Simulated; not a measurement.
**The cluster BaSe2− (doublet): one molecule under many settings**

How do the results and run time of the cluster BaSe2− (doublet) respond when the settings are drawn wide?

Program: an electronic-structure code, Gaussian basis. Level of theory: the settings change from run to run. These are calculated values, not measurements.

1 further run of the same task is left out (set aside as unsound or not needed). Runs told in other sessions of the task aren't counted.

## 1. The molecule

The structure was relaxed beforehand with PBE-D4 in a triple-zeta def2 set. Ba takes a core potential in def2 sets; no spin-orbit term is included.

3 atoms, charge -1, spin multiplicity 2.

Atoms are counted from 1 here; the program's logs count them from 0.

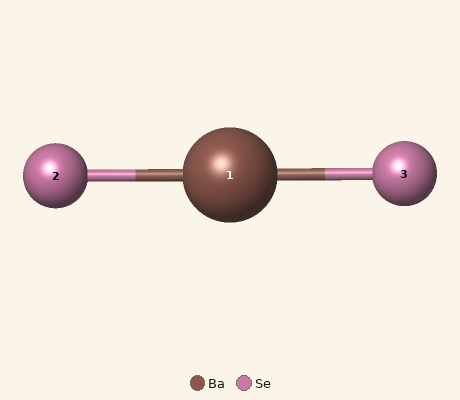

The structure; barium brown, selenium pink; atoms are numbered from 1 in the order of the file.

## 2. PBEsol/def2-TZVPP

Options: restricted open-shell orbitals.

The input, in.yaml:

```yaml
crystal:
  periodic: [false, false, false]
  atoms:
    - {symbol: Ba, position_ang: [0.003128, -0.000251, -0.000023]}
    - {symbol: Se, position_ang: [-0.230765, -2.841233, -0.125302]}
    - {symbol: Se, position_ang: [0.227637, 2.841484, 0.125325]}
basis:
  gaussian: {orbitals: def2-TZVPP}
total_charge: -1
magnetization: {spin_polarized: false, initial_magnetization: 1}
hamiltonian: {xc: {name: PBEsol}}
output: {forces: true}
```

Run with:

```
$ dft run in.yaml --threads 4 --pin off --events-out ev --progress --plain --max-ram 3916MiB
```

The log of the run:

```text
Functional definition: PBEsol
  name "PBEsol"
  cite "Perdew et al., Phys. Rev. Lett. 100, 136406 (2008) doi:10.1103/PhysRevLett.100.136406"
  cite "Perdew, Burke & Ernzerhof, Phys. Rev. Lett. 77, 3865 (1996) doi:10.1103/PhysRevLett.77.3865"
  parent pbesol
  exchange = pbesol_x
  correlation = pbesol_c
1061 factors; their error is unknown
mean field evaluation 1: about -131287.7976 eV, gradient 2.4e1 eV
mean field evaluation 2: about -131287.7908 eV, gradient 1.7e1 eV
mean field evaluation 4: about -131288.5980 eV, gradient 8.8e-1 eV
mean field evaluation 8: about -131288.5451 eV, gradient 1.6e-2 eV
mean field evaluation 16: about -131287.7420 eV, gradient 2.4e1 eV
mean field evaluation 32: about -131287.8677 eV, gradient 5.1e0 eV
mean field evaluation 64: about -131285.7553 eV, gradient 1.3e1 eV
mean field evaluation 96: about -131283.0660 eV, gradient 2.9e1 eV
mean field -131288.54512954 eV, -4824.7650429384 hartree, gradient 1.2e-5 eV, S^2 0.750000; 12 other end points of the search recorded, 0 dependent functions left out
the calculation of the forces begins
reference -131288.54518891 eV, -4824.7650451203 hartree; 40, 39 occupied and 96, 97 virtual orbitals, 1061 factors
Total energy: -131288.54518891 eV, -4824.7650451203 hartree
Atom 0 at     0.003128    -0.000251    -0.000023 Å, force    -0.001434     0.000115     0.000011 eV/Å
Atom 1 at    -0.230765    -2.841233    -0.125302 Å, force     0.017389     0.206623     0.009110 eV/Å
Atom 2 at     0.227637     2.841484     0.125325 Å, force    -0.015955    -0.206738    -0.009121 eV/Å
Dipole moment:     0.006198    -0.000498    -0.000046 e Å
```

Wall time 25 s (4 threads of Arm Neoverse N1, shared host).

Largest force 0.208 eV/Å.

## 3. PBE0/ANO-RCC-VTZP

Set apart from the defaults: finite nuclei, D3(BJ) with three-body dispersion.

The input, in.yaml:

```yaml
crystal:
  periodic: [false, false, false]
  atoms:
    - {symbol: Ba, position_ang: [0.003128, -0.000251, -0.000023]}
    - {symbol: Se, position_ang: [-0.230765, -2.841233, -0.125302]}
    - {symbol: Se, position_ang: [0.227637, 2.841484, 0.125325]}
basis:
  gaussian: {orbitals: ANO-RCC-VTZP, nuclear_model: gaussian}
total_charge: -1
magnetization: {spin_polarized: true, initial_magnetization: 1}
hamiltonian: {xc: {name: PBE0}, dispersion: d3bjatm}
scf: {omitted_lower_state_checks: [starts]}
```

Launched as before.

The log of the run, cut to the lines that bear on the results:

```text
Functional definition: PBE0
  name "PBE0"
  cite "Adamo & Barone, J. Chem. Phys. 110, 6158 (1999) doi:10.1063/1.478522"
  cite "Perdew, Burke & Ernzerhof, Phys. Rev. Lett. 77, 3865 (1996) doi:10.1103/PhysRevLett.77.3865"
  parent pbe
[...]
1207 factors; integrals over basis functions are off by at most 1.2e-3 eV
[...]
mean field -353570.52562477 eV, -12993.4771580004 hartree, gradient 7.5e-6 eV, S^2 0.757582; 0 other end points of the search recorded, 0 dependent functions left out
reference -353570.52565613 eV, -12993.4771591528 hartree; 63, 62 occupied and 95, 96 virtual orbitals, 1207 factors
Total energy: -353570.59413090 eV, -12993.4796755542 hartree
Relativity: scalar
Checks for a lower state left out: starts
```

It took 27 s on 4 threads of Arm Neoverse N1, shared host; peak memory 0.75 GiB.

⟨S²⟩ 0.758.

## 4. PBE/def2-TZVPD

Options: charge -2, multiplicity 1, atoms shaken by 0.15 Å, density fitting with def2-universal-jkfit.

The input, in.yaml:

```yaml
crystal:
  periodic: [false, false, false]
  atoms:
    - {symbol: Ba, position_ang: [-0.049585, 0.023778, -0.266527]}
    - {symbol: Se, position_ang: [-0.214724, -2.827022, -0.278623]}
    - {symbol: Se, position_ang: [0.013149, 2.816379, 0.121509]}
basis:
  gaussian: {orbitals: def2-TZVPD, fitting: {mean_field: def2-universal-jkfit}}
total_charge: -2
hamiltonian: {xc: {name: PBE}}
scf: {omitted_lower_state_checks: [starts]}
output: {forces: true}
```

The command is unchanged.

The log of the run, cut to the lines that bear on the results:

```text
Functional definition: PBE
  name "PBE"
  cite "Perdew, Burke & Ernzerhof, Phys. Rev. Lett. 77, 3865 (1996) doi:10.1103/PhysRevLett.77.3865"
  parent pbe
[...]
662 factors; integrals over basis functions are off by at most 4.1e-1 eV
[...]
mean field -131375.94609843 eV, -4827.9769693027 hartree, gradient 2.4e-5 eV, S^2 0.000000; 0 other end points of the search recorded, 0 dependent functions left out
[...]
reference -131375.94612868 eV, -4827.9769704143 hartree; 40, 40 occupied and 114, 114 virtual orbitals, 662 factors
Total energy: -131375.94612868 eV, -4827.9769704143 hartree
Atom 0 at    -0.049585     0.023778    -0.266527 Å, force     0.041524    -0.212426    -0.205376 eV/Å
Atom 1 at    -0.214724    -2.827022    -0.278623 Å, force    -0.067675    -1.108658     0.008416 eV/Å
Atom 2 at     0.013149     2.816379     0.121509 Å, force     0.026151     1.321084     0.196960 eV/Å
Dipole moment:     0.090810     0.066290    -0.330079 e Å
Checks for a lower state left out: starts
```

It took 2.7 s on 4 threads of Arm Neoverse N1, shared host.

Largest force 1.336 eV/Å.

## 5. RPBE/def2-TZVP

Options: D4 dispersion, relativity set to scalar.

The input, in.yaml:

```yaml
crystal:
  periodic: [false, false, false]
  atoms:
    - {symbol: Ba, position_ang: [0.003128, -0.000251, -0.000023]}
    - {symbol: Se, position_ang: [-0.230765, -2.841233, -0.125302]}
    - {symbol: Se, position_ang: [0.227637, 2.841484, 0.125325]}
basis:
  gaussian: {orbitals: def2-TZVP}
total_charge: -1
magnetization: {spin_polarized: true, initial_magnetization: 1}
hamiltonian: {xc: {name: RPBE}, dispersion: d4, pseudopotentials: {relativity: scalar}}
output: {forces: true}
```

The command is unchanged.

The log of the run, cut to the lines that bear on the results:

```text
Functional definition: RPBE
  name "RPBE"
  cite "Hammer, Hansen & Nørskov, Phys. Rev. B 59, 7413 (1999) doi:10.1103/PhysRevB.59.7413"
  cite "Perdew, Burke & Ernzerhof, Phys. Rev. Lett. 77, 3865 (1996) doi:10.1103/PhysRevLett.77.3865"
[...]
1061 factors; their error is unknown
[...]
mean field -132586.56440249 eV, -4872.4663713902 hartree, gradient 7.6e-6 eV, S^2 0.753182; 10 other end points of the search recorded, 0 dependent functions left out
[...]
reference -132586.56446047 eV, -4872.4663735211 hartree; 40, 39 occupied and 96, 97 virtual orbitals, 1061 factors
Total energy: -132586.70797525 eV, -4872.4716475921 hartree
Relativity: scalar
Atom 0 at     0.003128    -0.000251    -0.000023 Å, force    -0.000864     0.000069     0.000006 eV/Å
Atom 1 at    -0.230765    -2.841233    -0.125302 Å, force    -0.001639    -0.025715    -0.001136 eV/Å
Atom 2 at     0.227637     2.841484     0.125325 Å, force     0.002504     0.025645     0.001129 eV/Å
Dipole moment:     0.006116    -0.000491    -0.000045 e Å
```

It took 31 s on 4 threads of Arm Neoverse N1, shared host.

Largest force 0.026 eV/Å, ⟨S²⟩ 0.753.

## 6. The runs in one table

| level | charge | multiplicity | geometry | functions | energy (eV) | time |
| --- | --- | --- | --- | --- | --- | --- |
| PBEsol/def2-TZVPP | -1 | 2 | relaxed | 136 | -131288.545 | 25 s |
| PBE0/ANO-RCC-VTZP | -1 | 2 | relaxed | 158 | -353570.594 | 27 s |
| PBE/def2-TZVPD | -2 | 1 | shaken | 154 | -131375.946 | 2.7 s |
| RPBE/def2-TZVP | -1 | 2 | relaxed | 136 | -132586.708 | 31 s |

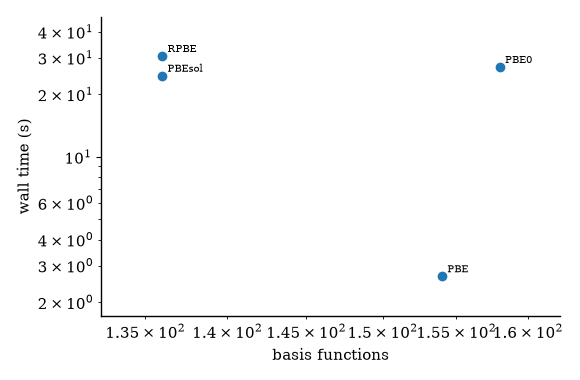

Wall time against the number of basis functions (shared host).

## 7. Outcome

| quantity | value |
| --- | --- |
| runs | 4 |
| quickest | PBE/def2-TZVPD, 2.7 s |
| slowest | RPBE/def2-TZVP, 31 s |
| spread of total energies, same state and geometry | 222282.0 eV |

RPBE/def2-TZVP took 11 times as long as PBE/def2-TZVPD. The jobs differ in tasks and options as well as level. The totals spread over 222282 eV; they can't be compared across methods or bases. Some of these runs are scalar-relativistic and others not, which shifts the totals of all-electron atoms past neon by several eV an atom and more; core potentials, where a basis has them, take the core out of the total altogether. At the PBE-D4/def2-TZVPD geometry and in the same state, the sound runs without point charges leave forces up to 0.21 eV/Å (PBEsol/def2-TZVPP).

A small anion of this charge may not be bound in the gas phase; the finite basis can hold electrons that would leave.
